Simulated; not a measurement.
## Gd2CCl2: parallel and opposed starts

Wanted: the moments of Gd2CCl2 and the energy of each order that was tried.

Main program and level: unnamed code; PBEsol with U = 6 eV on Gd f; plane-wave spin-polarised DFT, collinear, default PAW files, self-consistent single point.

**1. The starting structure**

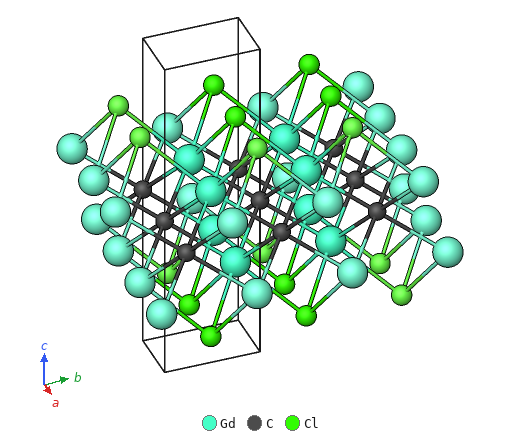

The cell as given, slightly off an axis (gadolinium teal, carbon dark grey, chlorine green). 2×2×1 cells are drawn. Some periodic images of atoms are drawn too.

**2. Run 1 (ferro ++)**

The first start has every moment pointing the same way.

input.yaml reads:

```yaml
crystal:
  lattice:
    - [3.7633, 0.0, 0.0]
    - [-1.88165, 3.2591134021, 0.0]
    - [0.0, 0.0, 9.4593]
  atoms:
    - { symbol: Gd, position: [0.3333333333, 0.6666666667, 0.35475], spin: 7.0 }
    - { symbol: Gd, position: [0.6666666667, 0.3333333333, 0.64525], spin: 7.0 }
    - { symbol: C, position: [0.0, 0.0, 0.5] }
    - { symbol: Cl, position: [0.3333333333, 0.6666666667, 0.8343] }
    - { symbol: Cl, position: [0.6666666667, 0.3333333333, 0.1657] }
magnetization:
  spin_polarized: true
kpoints:
  mp_grid: { grid: [8, 8, 4] }
hamiltonian:
  xc: pbesol
  hubbard:
    sites: [{ species: Gd, l: f, u_eff: 6.0 }]
    projectors: ortho-atomic
scf:
  occupations: { method: fermi_dirac, width: 0.05 }
  lower_state_search: "off"
checkpoint:
  write: ground.run
  compress: false
  write_wavefunctions: false
  write_every: 100000
```

Command:

```sh
$ dft run input.yaml --threads 4 --pin off --max-ram 8192MiB --backend cpu --events-out ev --progress --plain --runs-dir out
```

Numbers of over 12 decimals in the logs are rounded to 6 here.

Output:

```text
Engine: dft, aarch64-unknown-linux-gnu
Pseudopotentials: kind: paw
Pseudopotential: Gd, paw, valence charge 18, recommended cutoff 420 eV (normal), Gd.paw
Pseudopotential: C, paw, valence charge 4, recommended cutoff 420 eV (normal), C.paw
Pseudopotential: Cl, paw, valence charge 7, recommended cutoff 420 eV (normal), Cl.paw
Functional definition: PBEsol
  exchange = pbesol_x
  correlation = pbesol_c
Crystal: 5 atoms, lattice volume = 116.019 Å³
Basis set: ecut = 420 eV, 2251 PW (Γ)
Bands: 41, of which v1, the nominal top of the filled ones, is band 27 counted from 1 (26 counted from 0)
Symmetry: 12 space group operations
Space group: P-3m1 (ITA 164), of the structure as read, at distance tolerance 4.9e-5 Å
Magnetic group: BNS 164.85 (UNI 1315), of the structure as read, at distance tolerance 4.9e-5 Å
k-points: 35 of 256
Non-local potential: Gd, projectors of the file, l = 0: 3, l = 1: 2, l = 2: 2, l = 3: 3
Non-local potential: C, projectors of the file, l = 0: 2, l = 1: 2, l = 2: 1
Non-local potential: Cl, projectors of the file, l = 0: 2, l = 1: 2, l = 2: 2
PAW form: soft (Blöchl's): semilocal exchange-correlation on the pseudo side does not see the compensation charge
PAW frozen core: Gd, regenerated for the run's functional, and the local potential with it (the file was generated under x = pbe(κ = 0.804, μ = 0.219515), c = pbe(β = 0.066725))
PAW frozen core: C, regenerated for the run's functional, and the local potential with it (the file was generated under x = pbe(κ = 0.804, μ = 0.219515), c = pbe(β = 0.066725))
PAW frozen core: Cl, regenerated for the run's functional, and the local potential with it (the file was generated under x = pbe(κ = 0.804, μ = 0.219515), c = pbe(β = 0.066725))
PAW one-centre angular grid: Gd, 590 points (default); XC on 64 Gauss nodes
PAW one-centre angular grid: C, 110 points (default); XC on 64 Gauss nodes
PAW one-centre angular grid: Cl, 110 points (default); XC on 64 Gauss nodes
Initial density: superposition of atomic densities (chi_scale 0.1, normalization cell, long waves kept whole (reshape's long-wave potential 2.06 eV rms))
Starting moments: Σ|m| = 14 μB on 2 of 5 sites
Initial wavefunctions: pseudopotential atomic-orbital guess
Functional: x = pbesol(κ = 0.804, μ = 0.123457), c = pbesol(β = 0.046)
SCF iter   1: F=—  HF=-20881.604858 eV  |F-HF|=—  |Δ(HF+E_count)|=         —  Δρ=2.53e-1 (↑2.32e-1 ↓2.53e-1)  dr2=1.06e3  dr2_m=4.98e0  M=9.063 μB ∫|m|=9.117 μB  β_m=0.30  ethr=3.10e-3  ⟨swp⟩=7.8  Hψ=14001  notcnv=0
preconditioner: auto → Kerker (q_TF=auto, 2.402 Å⁻¹)  [metal: Δε(μ)=0.008 eV  Ē_g=10.519 eV  σ=0.050 eV  W_gap=0.04  n_scr=36 (ndim 8)  ℏωp=22.9 eV  f_vac=0.057  D(μ)=40.06/eV (n_scr^D=982)]
spin=Collinear: Kerker preconditioning applied to the charge; magnetization (m = ρ↑ − ρ↓) channel mixes plain (no charge-response kernel on spin).
SCF iter   2: F=—  HF=-20865.296780 eV  |F-HF|=—  |Δ(HF+E_count)|=    1.63e1  Δρ=2.69e-1 (↑9.72e-2 ↓2.69e-1)  dr2=1.83e2  dr2_m=1.12e1  M=11.999 μB ∫|m|=12.774 μB  β_m=1.00  ethr=3.10e-3  ⟨swp⟩=8.1  Hψ=10965  notcnv=0  defer=298
SCF iter   3: F=—  HF=-20834.303615 eV  |F-HF|=—  |Δ(HF+E_count)|=    3.10e1  Δρ=1.28e-1 (↑9.71e-2 ↓1.28e-1)  dr2=6.79e1  dr2_m=1.22e1  M=13.956 μB ∫|m|=14.916 μB  β_m=1.00  ethr=3.10e-3  ⟨swp⟩=6.7  Hψ=12147  notcnv=0  defer=182
SCF iter   4: F=—  HF=-20829.218167 eV  |F-HF|=—  |Δ(HF+E_count)|=    5.09e0  Δρ=3.10e-2 (↑3.10e-2 ↓2.59e-2)  dr2=2.63e1  dr2_m=4.72e-2  M=13.911 μB ∫|m|=14.264 μB  β_m=0.30  ethr=3.10e-3  ⟨swp⟩=4.9  Hψ=9135  notcnv=0  defer=237
SCF iter   5: F=—  HF=-20830.373967 eV  |F-HF|=—  |Δ(HF+E_count)|=    1.16e0  Δρ=3.17e-2 (↑3.17e-2 ↓2.02e-2)  dr2=7.96e0  dr2_m=3.31e-1  M=14.000 μB ∫|m|=14.527 μB  β_m=1.00  ethr=3.10e-3  ⟨swp⟩=5.5  Hψ=7289  notcnv=0  defer=115
SCF iter   6: F=—  HF=-20829.759365 eV  |F-HF|=—  |Δ(HF+E_count)|=   6.15e-1  Δρ=1.94e-2 (↑1.94e-2 ↓1.24e-2)  dr2=1.22e0  dr2_m=7.81e-2  M=14.002 μB ∫|m|=14.493 μB  β_m=1.00  ethr=3.10e-3  ⟨swp⟩=6.6  Hψ=8441  notcnv=0  defer=139
SCF iter   7: F=—  HF=-20830.341431 eV  |F-HF|=—  |Δ(HF+E_count)|=   5.82e-1  Δρ=1.42e-2 (↑1.42e-2 ↓8.27e-3)  dr2=9.52e-1  dr2_m=2.46e-2  M=14.001 μB ∫|m|=14.497 μB  β_m=1.00  ethr=2.27e-3  ⟨swp⟩=3.4  Hψ=6546  notcnv=0  defer=202
SCF iter   8: F=—  HF=-20831.021493 eV  |F-HF|=—  |Δ(HF+E_count)|=   6.80e-1  Δρ=1.29e-2 (↑1.29e-2 ↓6.39e-3)  dr2=7.89e-1  dr2_m=1.74e-2  M=14.000 μB ∫|m|=14.468 μB  β_m=1.00  ethr=1.76e-3  ⟨swp⟩=3.0  Hψ=6392  notcnv=0  defer=201
SCF iter   9: F=—  HF=-20830.999405 eV  |F-HF|=—  |Δ(HF+E_count)|=   2.21e-2  Δρ=3.81e-3 (↑3.81e-3 ↓3.02e-3)  dr2=4.97e-2  dr2_m=5.62e-3  M=14.002 μB ∫|m|=14.456 μB  β_m=1.00  ethr=1.46e-3  ⟨swp⟩=6.0  Hψ=8222  notcnv=0  defer=178
SCF iter  10: F=—  HF=-20831.095942 eV  |F-HF|=—  |Δ(HF+E_count)|=   9.65e-2  Δρ=1.87e-3 (↑1.87e-3 ↓1.55e-3)  dr2=1.74e-2  dr2_m=1.08e-4  M=14.002 μB ∫|m|=14.464 μB  β_m=1.00  ethr=9.21e-5  ⟨swp⟩=3.9  Hψ=5463  notcnv=0  defer=160
[...]
spin-set hold released at iteration 11 (site moments contracting): the magnetisation degrees of freedom join the quasi-Newton model from the next iteration; the mixer history was flushed
[...]
SCF iter  13: F=—  HF=-20831.230305 eV  |F-HF|=—  |Δ(HF+E_count)|=   3.32e-2  Δρ=8.44e-4 (↑8.44e-4 ↓2.79e-4)  dr2=1.47e-3  dr2_m=1.39e-4  M=14.001 μB ∫|m|=14.463 μB  β_m=0.55  ethr=7.26e-6  ⟨swp⟩=3.0  Hψ=6326  notcnv=0  defer=160
SCF iter  14: F=—  HF=-20831.229540 eV  |F-HF|=—  |Δ(HF+E_count)|=   7.64e-4  Δρ=2.14e-4 (↑2.14e-4 ↓1.66e-4)  dr2=3.76e-4  dr2_m=1.06e-5  M=14.001 μB ∫|m|=14.464 μB  β_m=0.78  ethr=2.72e-6  ⟨swp⟩=2.5  Hψ=5450  notcnv=0  defer=159
SCF iter  15: F=—  HF=-20831.229768 eV  |F-HF|=—  |Δ(HF+E_count)|=   2.28e-4  Δρ=9.34e-5 (↑9.34e-5 ↓9.06e-5)  dr2=1.48e-4  dr2_m=3.03e-7  M=14.001 μB ∫|m|=14.464 μB  β_m=0.89  ethr=6.97e-7  ⟨swp⟩=2.1  Hψ=3148  notcnv=0  defer=159
SCF iter  16: F=—  HF=-20831.229894 eV  |F-HF|=—  |Δ(HF+E_count)|=   1.26e-4  Δρ=3.29e-5 (↑3.29e-5 ↓2.75e-5)  dr2=1.29e-5  dr2_m=1.28e-7  M=14.001 μB ∫|m|=14.464 μB  β_m=0.94  ethr=2.74e-7  ⟨swp⟩=2.3  Hψ=4041  notcnv=0  defer=159
SCF iter  17: F=—  HF=-20831.229897 eV  |F-HF|=—  |Δ(HF+E_count)|=   2.54e-6  Δρ=1.08e-5 (↑1.08e-5 ↓9.85e-6)  dr2=1.35e-6  dr2_m=4.51e-9  M=14.001 μB ∫|m|=14.464 μB  β_m=0.89  ethr=2.39e-8  ⟨swp⟩=2.1  Hψ=4330  notcnv=0  defer=159
SCF iter  18: F=—  HF=-20831.229897 eV  |F-HF|=—  |Δ(HF+E_count)|=   1.47e-7  Δρ=4.14e-6 (↑4.14e-6 ↓3.92e-6)  dr2=2.63e-7  dr2_m=8.79e-10  M=14.001 μB ∫|m|=14.464 μB  β_m=0.94  ethr=2.51e-9  ⟨swp⟩=2.0  Hψ=3935  notcnv=0  defer=159
SCF iter  19: F=—  HF=-20831.229897 eV  |F-HF|=—  |Δ(HF+E_count)|=   4.80e-8  Δρ=1.88e-6 (↑1.88e-6 ↓1.57e-6)  dr2=1.03e-7  dr2_m=2.62e-10  M=14.001 μB ∫|m|=14.464 μB  β_m=0.97  ethr=1.85e-10  ⟨swp⟩=13.7  Hψ=16079  notcnv=0
iter 20 met the thresholds in force, and the SCF goes on: an eigenvalue changes by 0.58 meV, over its tolerance of 0.50 meV (output.eigenvalues, Limitations)
SCF iter  20: F=-20831.229897 eV  HF=-20831.229897 eV  |F-HF|=1.13e-8  |Δ(HF+E_count)|=   1.21e-8  Δρ=9.90e-7 (↑9.02e-7 ↓9.90e-7)  dr2=3.74e-8  dr2_m=4.77e-11  M=14.001 μB ∫|m|=14.464 μB  β_m=0.99  ethr=1.85e-10  ⟨swp⟩=2.0  Hψ=5010  notcnv=0
SCF iter  21: F=-20831.229897 eV  HF=-20831.229897 eV  |F-HF|=4.80e-10  |Δ(HF+E_count)|=   9.86e-9  Δρ=4.84e-7 (↑4.84e-7 ↓4.48e-7)  dr2=3.93e-9  dr2_m=1.79e-11  M=14.001 μB ∫|m|=14.464 μB  ethr=6.93e-11  ⟨swp⟩=1.0  Hψ=6478  notcnv=0
SCF 1 converged in 21 iterations: F = -20831.229897 eV  dr2 = 3.93e-9
  greatest PAW one-centre occupation: 0.998 electrons in one spin orbital (limit 2), on the Gd atom at site 1 (counted from 0), in its partial waves of l = 0
SCF converged after 21 iterations
an eigenvalue changed by more than its tolerance at an iteration that met the thresholds in force, so the SCF went on 1 time: the last check found none over its tolerance
Magnetization: 14.0011 μB (34.0006 up, 19.9994 down)
Absolute magnetization: 14.4638 μB (∫|ρ↑−ρ↓|, with the PAW one-centre terms)
Spin contamination: 0.0329 ħ² per cell (⟨S²⟩ above its minimum at these occupations)
Per-site moments (μB) at R_I (Å): [(6.949078, 1.060421), (6.949078, 1.060421), (-0.166532, 1.060421), (-0.025041, 1.160787), (-0.025041, 1.160787)]
Free energy (F): -20831.229897 eV
Harris-Foulkes:  -20831.229897 eV  (|F-HF|=4.80e-10)
Internal energy: -20831.229199 eV  (E = F + TS)
E sigma→0 (E₀):  -20831.229548 eV
Entropy (-TS):   -0.000698 eV (-0.140 meV/atom)
Fermi energy:    8.398102 eV
--- Per-component energies (eV) ---
  E_band       = -191.617186
  E_kinetic    = 1217.539815
  E_local      = -6798.321168  (includes V_loc(G=0)·N_el)
  E_nonlocal   = 659.013671
  E_hartree    = 2894.224567
  E_xc         = -725.272719
  E_vxc        = -809.783956  (∫ρ·V_xc dr)
  E_hubbard    = 0.270070  (on-site DFT+U / exact-exchange correction)
  E_vhub       = -41.635527  (the Hubbard potential's part of the band-sum identity)
  E_paw        = -14067.751434  (= ΣΔE_a)
  E_vpaw       = -206.883293  (= ΣTr[D̂ρ^β])
  E_aug_tail   = 0.000196  (compensation charges beyond the density's cutoff)
  E_ewald      = -4012.432502
  E_core_change = 1.500306  (= ΣΔE_core)
  E_smearing   = -0.000698  (= −TS)
  E_closure    = 0.000000  (closes the sum)
  Σ components = -20831.229897   (vs F -20831.229897, Δ=0.00e0)
Occupation matrices written to <dir>
```

Elapsed: 18 s, on 4 threads of Arm Neoverse V1, shared host; peak memory 0.67 GiB; 56 s of CPU time.

Site moment by atom:

```csv
atom,site moment (μB)
Gd1,6.95
Gd2,6.95
C3,-0.17
Cl4,-0.03
Cl5,-0.03
```

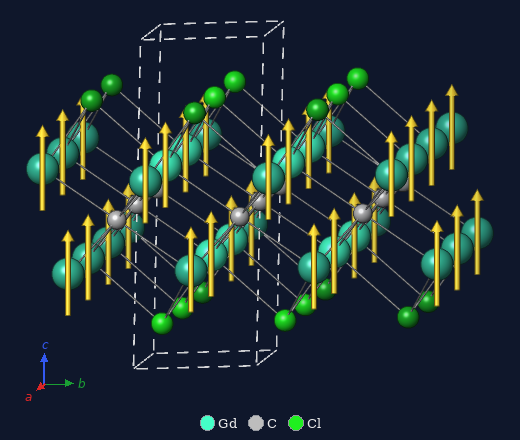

Site moment as arrows, the longest 6.95 μB. Up and down stand for the sign. Arrows give size and sign along the axis of quantisation, drawn up and down the page. 2×2×1 cells are drawn. Some periodic images of atoms are drawn too.

The run ends ferromagnetic, with moments up to 6.95 μB.

**3. Run 2 (antiferro +−)**

Opposed moments come next; the k mesh has the same density, so that energies compare.

Changes to input.yaml since step 2:

```diff
@@ -7,3 +7,3 @@
     - { symbol: Gd, position: [0.3333333333, 0.6666666667, 0.35475], spin: 7.0 }
-    - { symbol: Gd, position: [0.6666666667, 0.3333333333, 0.64525], spin: 7.0 }
+    - { symbol: Gd, position: [0.6666666667, 0.3333333333, 0.64525], spin: -7.0 }
     - { symbol: C, position: [0.0, 0.0, 0.5] }
@@ -28 +28,6 @@
   write_every: 100000
+output:
+  write_density: true
+  write_potential: true
+  elf: true
+  volumetric_format: npy
```

Output:

```text
[...]
Crystal: 5 atoms, lattice volume = 116.019 Å³
Basis set: ecut = 420 eV, 2251 PW (Γ)
Bands: 41, of which v1, the nominal top of the filled ones, is band 27 counted from 1 (26 counted from 0)
Symmetry: 6 space group operations
[...]
k-points: 35 of 256 (time reversal used)
[...]
Starting moments: Σ|m| = 14 μB on 2 of 5 sites
Starting magnetic order: antiferromagnet; an inversion exchanges its spin sublattices: spin-degenerate at every k-point
[...]
SCF iter   1: F=—  HF=-20881.955655 eV  |F-HF|=—  |Δ(HF+E_count)|=         —  Δρ=2.45e-1 (↑2.45e-1 ↓2.45e-1)  dr2=1.07e3  dr2_m=4.95e0  M=-0.000 μB ∫|m|=8.753 μB  β_m=0.30  ethr=3.10e-3  ⟨swp⟩=7.5  Hψ=14269  notcnv=0  defer=19
[...]
SCF iter  18: F=-20831.233285 eV  HF=-20831.233285 eV  |F-HF|=7.54e-8  |Δ(HF+E_count)|=   4.32e-7  Δρ=3.23e-6 (↑3.15e-6 ↓3.23e-6)  dr2=6.52e-8  dr2_m=8.24e-11  M=-0.000 μB ∫|m|=14.380 μB  ethr=1.85e-10  ⟨swp⟩=11.8  Hψ=18787  notcnv=0
SCF 1 converged in 18 iterations: F = -20831.233285 eV  dr2 = 6.52e-8
[...]
SCF converged after 18 iterations
Magnetization: -0.0000 μB (27.0000 up, 27.0000 down)
Absolute magnetization: 14.3804 μB (∫|ρ↑−ρ↓|, with the PAW one-centre terms)
[...]
Per-site moments (μB) at R_I (Å): [(6.961489, 1.060421), (-6.961490, 1.060421), (2.488800658364475e-7, 1.060421), (0.018443, 1.160787), (-0.018443, 1.160787)]
Free energy (F): -20831.233285 eV
[...]
Internal energy: -20831.233200 eV  (E = F + TS)
E sigma→0 (E₀):  -20831.233243 eV
Entropy (-TS):   -0.000085 eV (-0.017 meV/atom)
Fermi energy:    8.508447 eV
[...]
--- Band table (eV; the first three rows and the last of 70) ---
  k-point 0 ↑: bands = [... 23 lower, 5.3855, 7.3431, 8.0562, 8.0562, 10.8983, 10.8983, 11.1181, 11.7555, ... 10 higher]
  k-point 1 ↑: bands = [... 23 lower, 5.4291, 7.1741, 8.0479, 8.0479, 10.9042, 10.9042, 11.0986, 11.8513, ... 10 higher]
  k-point 2 ↑: bands = [... 23 lower, 5.4563, 6.9877, 8.0396, 8.0396, 10.9099, 10.9099, 11.0816, 11.9142, ... 10 higher]
  k-point 34 ↓: bands = [... 23 lower, 4.9024, 7.0865, 7.4183, 7.8903, 10.5845, 11.7244, 11.9961, 12.2943, ... 10 higher]
Occupation matrices written to <dir>
```

Elapsed: 21 s, on 4 threads; peak memory 0.66 GiB; 84 s of CPU time.

Site moment by atom:

```
atom  site moment (μB)
 Gd1              6.96
 Gd2             -6.96
  C3              0.00
 Cl4              0.02
 Cl5             -0.02
```

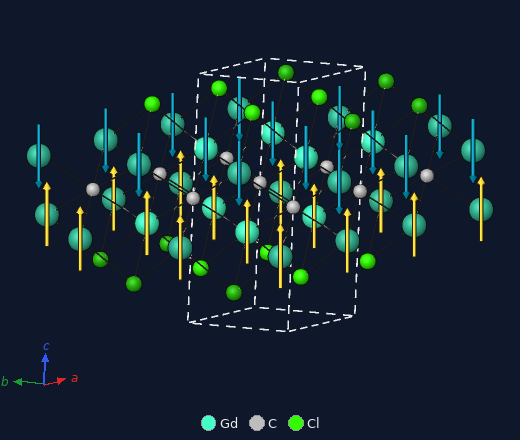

Site moment as arrows, the longest 6.96 μB. Up and down stand for the sign. Arrows give size and sign along the axis of quantisation, drawn up and down the page. The two directions have two colours. 2×2×1 cells are drawn. Some periodic images of atoms are drawn too.

The run ends antiferromagnetic, with moments up to 6.96 μB, 0.678 meV an atom below the first run in free energy.

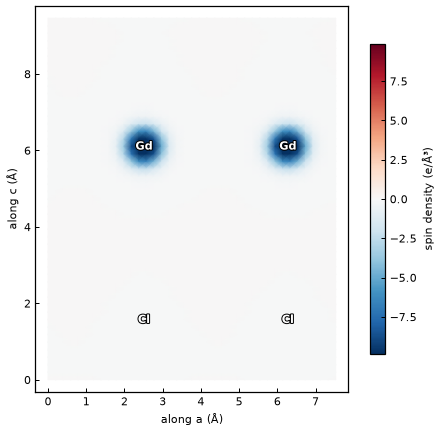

Spin density in the ac plane at fractional y = 0.333, with atoms of Gd and Cl within 0.2 Å of it.

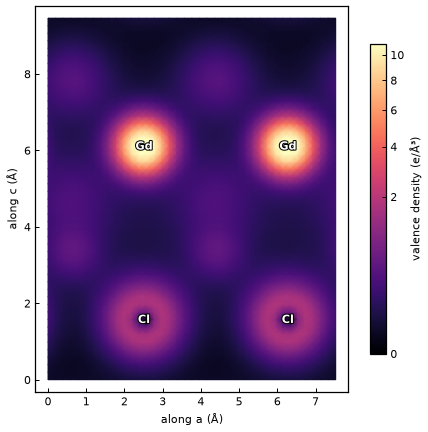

Valence density in the ac plane at fractional y = 0.333, with atoms of Gd and Cl within 0.2 Å of it. It is the smooth field of the valence electrons, not physical close to the nuclei. The colour scale is stretched toward low values.

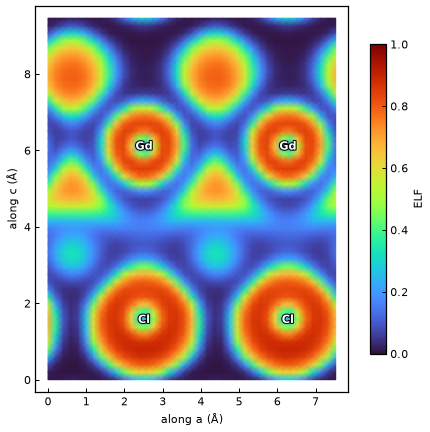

ELF in the ac plane at fractional y = 0.333, with atoms of Gd and Cl within 0.2 Å of it. It is the smooth field of the valence electrons, not physical close to the nuclei.

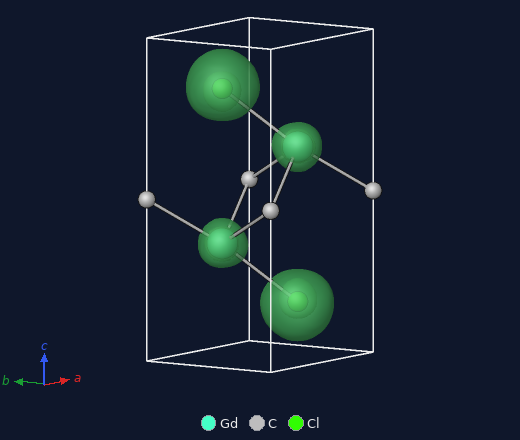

Surface of ELF = 0.82.

(Continued in part 2 of 2.)

[Logs and program files are shortened in this print: banners, set-up blocks, solver, clock and traceback lines can be left out without a mark of their own.]

[Logs are printed without paths, hosts, clocks, repeated set-up lines and the standing remarks that a program may print on its own settings, such as how far it seeks lower states.]

[Hosts, paths, dates, database ids (printed as entryN), source tags and the programs' standing remarks are cut or masked in the printed files.]

[Where a cell is said to come from a database of computed structures, the database is the Materials Project.]
